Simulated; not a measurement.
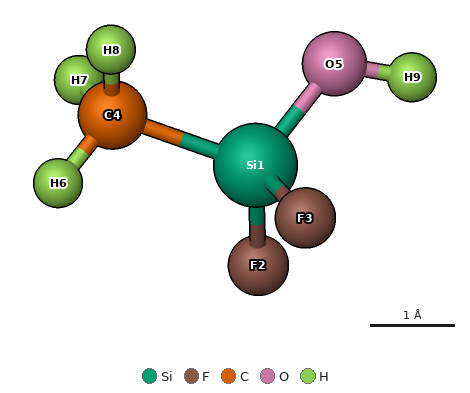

**Figure 1.** The input geometry (ball-and-stick view, seen at a tilt; atoms are numbered from 1 in the order of the input). Bond lengths as drawn: C–H 1.09 Å, C–Si 1.83 Å, F–Si 1.59 Å, H–O 0.96 Å and O–Si 1.62 Å.

Geometry relaxation, with input and output: CH$_{4}$F$_{2}$OSi

The run: geometry relaxation of CH$_{4}$F$_{2}$OSi. Method and program: RKS PBE0-D4/def2-TZVP.

Figures and captions count atoms from 1; the log counts them from 0 in places.

Input:
```yaml
crystal:
  periodic: [false, false, false]
  atoms:
    - {symbol: Si, position_ang: [-1.452839, 0.510761, -0.467338]}
    - {symbol: F, position_ang: [-1.087928, -1.038799, -0.432180]}
    - {symbol: F, position_ang: [-2.770247, 0.585330, -1.353382]}
    - {symbol: C, position_ang: [-0.097837, 1.491335, -1.210423]}
    - {symbol: O, position_ang: [-1.760994, 1.038814, 1.032836]}
    - {symbol: H, position_ang: [0.134661, 1.126497, -2.212741]}
    - {symbol: H, position_ang: [0.803664, 1.419621, -0.599211]}
    - {symbol: H, position_ang: [-0.382318, 2.542864, -1.282431]}
    - {symbol: H, position_ang: [-2.443378, 0.616851, 1.556520]}
basis:
  gaussian: {orbitals: def2-TZVP}
hamiltonian: {xc: pbe0, dispersion: d4}
relax: {f_tol: 0.005, max_steps: 200}
```

Hardware: 4 CPU threads, shared host.

Launch command:
```bash
dft run in.yaml --threads 4 --pin off --events-out ev --progress --plain --max-ram 41984MiB --backend cuda --devices 0, --max-vram 37GiB
```

The program's output:
```
Functional definition: PBE0
  name "PBE0"
  cite "Adamo & Barone, J. Chem. Phys. 110, 6158 (1999) doi:10.1063/1.478522"
  cite "Perdew, Burke & Ernzerhof, Phys. Rev. Lett. 77, 3865 (1996) doi:10.1103/PhysRevLett.77.3865"
  parent pbe
  parameter a = 0.25
  parameter kappa = 0.804
  parameter beta = 0.06672455060314922
  exchange = (1 - a)*pbe_x(kappa = kappa, mu = beta*pi^2/3) + a*exact_x
  correlation = pbe_c(beta = beta)
1087 factors; their error is unknown
mean field evaluation 1: about -16448.8899 eV, gradient 7.6e1 eV
mean field evaluation 2: about -16442.9168 eV, gradient 9.6e1 eV
mean field evaluation 4: about -16458.4546 eV, gradient 3.1e0 eV
mean field evaluation 8: about -16458.4697 eV, gradient 2.9e-2 eV
mean field evaluation 16: about -16458.5244 eV, gradient 6.4e-5 eV
mean field -16458.52441220 eV, -604.8396161598 hartree, gradient 6.4e-5 eV, S^2 0.000000; 0 other end points of the search recorded, 0 dependent functions left out
the calculation of the forces begins
reference -16458.52443808 eV, -604.8396171109 hartree; 25, 25 occupied and 160, 160 virtual orbitals, 1087 factors
relax step   1: F+E_penalty+E_count = -16458.66316442 eV  Δ(F+E_penalty+E_count) = +0.000e0 eV  max|allowed force component| = 1.262e-1 eV/Å  Δτ_max = 0.0000 Å  (27 SCF iters, accepted)
these checks for a lower state are left out or cut short: starts, cluster_reference, orbital_swaps, neighbouring_geometries, increment
1087 factors; their error is unknown
mean field -16458.52453174 eV, -604.8396205528 hartree, gradient 1.3e-5 eV, S^2 0.000000; 0 other end points of the search recorded, 0 dependent functions left out
the calculation of the forces begins
reference -16458.52455762 eV, -604.8396215039 hartree; 25, 25 occupied and 160, 160 virtual orbitals, 1087 factors
relax step   2: F+E_penalty+E_count = -16458.66328788 eV  Δ(F+E_penalty+E_count) = -1.235e-4 eV  max|allowed force component| = 7.860e-2 eV/Å  Δτ_max = 0.0017 Å  (33 SCF iters, accepted)
these checks for a lower state are left out or cut short: starts, cluster_reference, orbital_swaps, neighbouring_geometries, increment
1087 factors; their error is unknown
mean field -16458.52461658 eV, -604.8396236705 hartree, gradient 1.3e-5 eV, S^2 0.000000; 0 other end points of the search recorded, 0 dependent functions left out
the calculation of the forces begins
reference -16458.52464246 eV, -604.8396246219 hartree; 25, 25 occupied and 160, 160 virtual orbitals, 1087 factors
relax step   3: F+E_penalty+E_count = -16458.66338127 eV  Δ(F+E_penalty+E_count) = -9.339e-5 eV  max|allowed force component| = 1.128e-2 eV/Å  Δτ_max = 0.0041 Å  (32 SCF iters, accepted)
these checks for a lower state are left out or cut short: starts, cluster_reference, orbital_swaps, neighbouring_geometries, increment
1087 factors; their error is unknown
mean field evaluation 32: about -16458.4711 eV, gradient 3.0e-1 eV
mean field -16458.52462861 eV, -604.8396241126 hartree, gradient 1.3e-5 eV, S^2 0.000000; 0 other end points of the search recorded, 0 dependent functions left out
the calculation of the forces begins
reference -16458.52465449 eV, -604.8396250639 hartree; 25, 25 occupied and 160, 160 virtual orbitals, 1087 factors
relax step   4: F+E_penalty+E_count = -16458.66339147 eV  Δ(F+E_penalty+E_count) = -1.020e-5 eV  max|allowed force component| = 8.645e-3 eV/Å  Δτ_max = 0.0019 Å  (33 SCF iters, accepted)
these checks for a lower state are left out or cut short: starts, cluster_reference, orbital_swaps, neighbouring_geometries, increment
1087 factors; their error is unknown
mean field -16458.52464792 eV, -604.8396248225 hartree, gradient 1.3e-5 eV, S^2 0.000000; 0 other end points of the search recorded, 0 dependent functions left out
the calculation of the forces begins
reference -16458.52467381 eV, -604.8396257738 hartree; 25, 25 occupied and 160, 160 virtual orbitals, 1087 factors
relax step   5: F+E_penalty+E_count = -16458.66340929 eV  Δ(F+E_penalty+E_count) = -1.783e-5 eV  max|allowed force component| = 6.231e-4 eV/Å  Δτ_max = 0.0051 Å  (32 SCF iters, accepted)
these checks for a lower state are left out or cut short: starts, cluster_reference, orbital_swaps, neighbouring_geometries, increment
1087 factors; their error is unknown
mean field -16458.52465356 eV, -604.8396250295 hartree, gradient 1.3e-5 eV, S^2 0.000000; 0 other end points of the search recorded, 0 dependent functions left out
the calculation of the forces begins
reference -16458.52467944 eV, -604.8396259808 hartree; 25, 25 occupied and 160, 160 virtual orbitals, 1087 factors
relax step   6: F+E_penalty+E_count = -16458.66341509 eV  Δ(F+E_penalty+E_count) = -5.799e-6 eV  max|allowed force component| = 5.602e-4 eV/Å  Δτ_max = 0.0052 Å  (32 SCF iters, accepted)
1087 factors; their error is unknown
mean field evaluation 64: about -16458.5247 eV, gradient 3.7e-2 eV
```

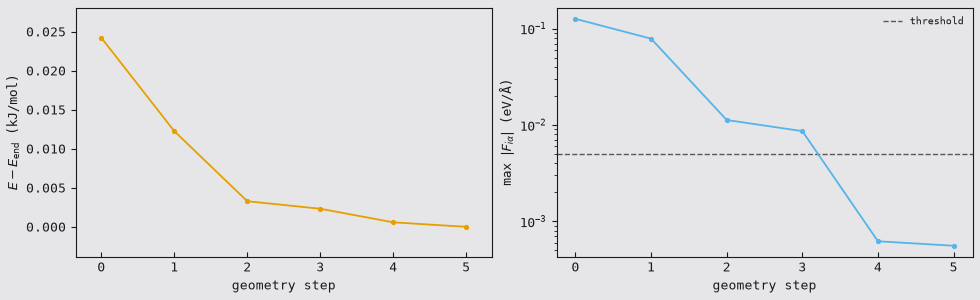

**Figure 2.** Progress of the relaxation, step by step (the first geometry is step 0 here and step 1 in the log).

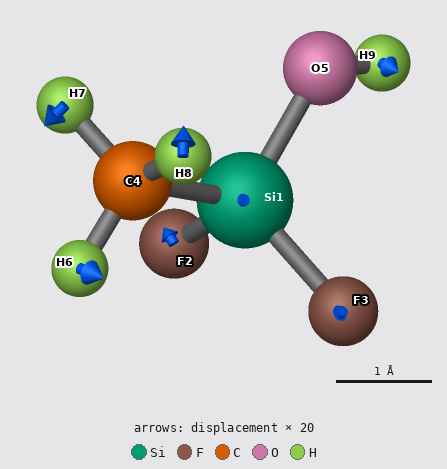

**Figure 3.** The starting structure with the displacements as blue arrows, magnified 20 times (ball-and-stick view, seen at a tilt). The two geometries are laid on each other by the best rigid fit. Over 5 geometry steps the energy falls by 0.02 kJ/mol. The largest force component goes from 0.13 to 0.00056 eV/Å. H6 moves most after the best rigid fit: 0.018 Å. Largest moves by element: H 0.018 Å, F 0.011 Å, Si 0.005 Å, O 0.004 Å, C 0.001 Å. (Atoms are counted from 1 in the order of the input.)

```
mean field -16458.52465356 eV, -604.8396250295 hartree, gradient 4.5e-5 eV, S^2 0.000000; 1 other end points of the search recorded, 0 dependent functions left out
the calculation of the forces begins
reference -16458.52467944 eV, -604.8396259808 hartree; 25, 25 occupied and 160, 160 virtual orbitals, 1087 factors
Total energy: -16458.66344098 eV, -604.8447253731 hartree
Atom 0 at    -1.450930     0.506364    -0.466396 Å, force     0.000073    -0.000031     0.000552 eV/Å
Atom 1 at    -1.080149    -1.039005    -0.424998 Å, force    -0.000284     0.000312    -0.000204 eV/Å
Atom 2 at    -2.767795     0.578124    -1.354142 Å, force     0.000045    -0.000325    -0.000256 eV/Å
Atom 3 at    -0.097997     1.490649    -1.210126 Å, force     0.000093     0.000201    -0.000019 eV/Å
Atom 4 at    -1.762824     1.041648     1.031285 Å, force    -0.000461    -0.000114    -0.000512 eV/Å
Atom 5 at     0.122641     1.138051    -2.219460 Å, force    -0.000027     0.000198    -0.000047 eV/Å
Atom 6 at     0.809674     1.407959    -0.609285 Å, force     0.000026     0.000075    -0.000120 eV/Å
Atom 7 at    -0.377919     2.544344    -1.265805 Å, force     0.000274    -0.000368     0.000045 eV/Å
Atom 8 at    -2.451917     0.625140     1.550578 Å, force     0.000260     0.000053     0.000560 eV/Å
Dipole moment:     0.083204     0.163158     0.130413 e Å
```

Trajectory as extended XYZ (Å, eV, eV/Å), 6 frames, from step=1 to step=6:
```
9
Properties=species:S:1:pos:R:3:forces:R:3 step=1 energy=-16458.66316
Si   -1.4528    0.5108   -0.4673    0.0055  -0.1262  -0.0071
F    -1.0879   -1.0388   -0.4322   -0.0058   0.0774   0.0029
F    -2.7702    0.5853   -1.3534   -0.0095   0.0168  -0.0063
C    -0.0978    1.4913   -1.2104    0.0009   0.0081  -0.0021
O    -1.7610    1.0388    1.0328    0.0017   0.0190   0.0165
H     0.1347    1.1265   -2.2127   -0.0043   0.0019   0.0005
H     0.8037    1.4196   -0.5992    0.0046   0.0043   0.0010
H    -0.3823    2.5429   -1.2824    0.0067   0.0001   0.0008
H    -2.4434    0.6169    1.5565    0.0001  -0.0013  -0.0062
9
Properties=species:S:1:pos:R:3:forces:R:3 step=2 energy=-16458.66329
Si   -1.4529    0.5094   -0.4675    0.0069  -0.0786  -0.0054
F    -1.0874   -1.0391   -0.4315   -0.0039   0.0520   0.0017
F    -2.7702    0.5850   -1.3539   -0.0055   0.0103  -0.0031
C    -0.0980    1.4912   -1.2101    0.0020   0.0038  -0.0017
O    -1.7608    1.0392    1.0323    0.0002   0.0127   0.0123
H     0.1333    1.1275   -2.2130   -0.0007   0.0015  -0.0013
H     0.8042    1.4192   -0.5998    0.0016   0.0003  -0.0005
H    -0.3818    2.5430   -1.2809    0.0013  -0.0003   0.0012
H    -2.4436    0.6180    1.5560   -0.0019  -0.0018  -0.0032
9
Properties=species:S:1:pos:R:3:forces:R:3 step=3 energy=-16458.66338
Si   -1.4525    0.5075   -0.4672    0.0012   0.0091  -0.0044
F    -1.0855   -1.0386   -0.4297    0.0031  -0.0113   0.0021
F    -2.7694    0.5842   -1.3544   -0.0021   0.0005   0.0013
C    -0.0981    1.4906   -1.2101    0.0004  -0.0007  -0.0001
O    -1.7613    1.0400    1.0320   -0.0002   0.0017   0.0015
H     0.1310    1.1305   -2.2149   -0.0018   0.0004   0.0011
H     0.8056    1.4166   -0.6022   -0.0001  -0.0002  -0.0009
H    -0.3817    2.5426   -1.2768    0.0007   0.0009   0.0012
H    -2.4453    0.6199    1.5549   -0.0012  -0.0005  -0.0019
9
Properties=species:S:1:pos:R:3:forces:R:3 step=4 energy=-16458.66339
Si   -1.4522    0.5071   -0.4672    0.0005   0.0086  -0.0010
F    -1.0848   -1.0391   -0.4288    0.0007  -0.0035   0.0005
F    -2.7692    0.5835   -1.3544    0.0007  -0.0019   0.0014
C    -0.0981    1.4906   -1.2100    0.0002  -0.0015   0.0000
O    -1.7615    1.0404    1.0317    0.0002  -0.0004   0.0004
H     0.1296    1.1316   -2.2155   -0.0001   0.0007  -0.0004
H     0.8063    1.4155   -0.6032   -0.0003  -0.0014  -0.0009
H    -0.3811    2.5430   -1.2750   -0.0007  -0.0002   0.0010
H    -2.4462    0.6207    1.5542   -0.0013  -0.0004  -0.0010
9
Properties=species:S:1:pos:R:3:forces:R:3 step=5 energy=-16458.66341
Si   -1.4515    0.5068   -0.4668    0.0000  -0.0004   0.0005
F    -1.0825   -1.0390   -0.4269    0.0003   0.0003  -0.0001
F    -2.7686    0.5808   -1.3541    0.0000  -0.0003   0.0000
C    -0.0980    1.4906   -1.2101    0.0004   0.0004  -0.0001
O    -1.7621    1.0409    1.0316   -0.0001   0.0006   0.0001
H     0.1263    1.1348   -2.2175   -0.0004   0.0002   0.0002
H     0.8080    1.4118   -0.6063   -0.0002  -0.0006  -0.0005
H    -0.3796    2.5436   -1.2705    0.0001  -0.0001   0.0005
H    -2.4492    0.6229    1.5523   -0.0001  -0.0001  -0.0006
9
Properties=species:S:1:pos:R:3:forces:R:3 step=6 energy=-16458.66341
Si   -1.4509    0.5064   -0.4664    0.0001   0.0000   0.0006
F    -1.0801   -1.0390   -0.4250   -0.0003   0.0003  -0.0002
F    -2.7678    0.5781   -1.3541    0.0000  -0.0003  -0.0003
C    -0.0980    1.4906   -1.2101    0.0001   0.0002   0.0000
O    -1.7628    1.0416    1.0313   -0.0005  -0.0001  -0.0005
H     0.1226    1.1381   -2.2195    0.0000   0.0002   0.0000
H     0.8097    1.4080   -0.6093    0.0000   0.0001  -0.0001
H    -0.3779    2.5443   -1.2658    0.0003  -0.0004   0.0000
H    -2.4519    0.6251    1.5506    0.0003   0.0001   0.0006
```

Summary:

| quantity | value |
| --- | --- |
| outcome | converged |
| total energy | −16458.6634 eV |
| mean-field energy | −16458.5247 eV |
| dispersion energy | −0.1388 eV |
| SCF solution under orbital rotations | stable |
| largest force (length of the vector) at the end | 0.001 eV/Å |
| dipole moment | 1.08 D |
| wall time | 4.5 s (CPU time 8.9 s) |
| peak memory | 0.86 GiB |

Hardware: one NVIDIA H100 GPU, with 4 threads of AMD EPYC 7R13. The machine and GPU were shared, and the program was a development build.
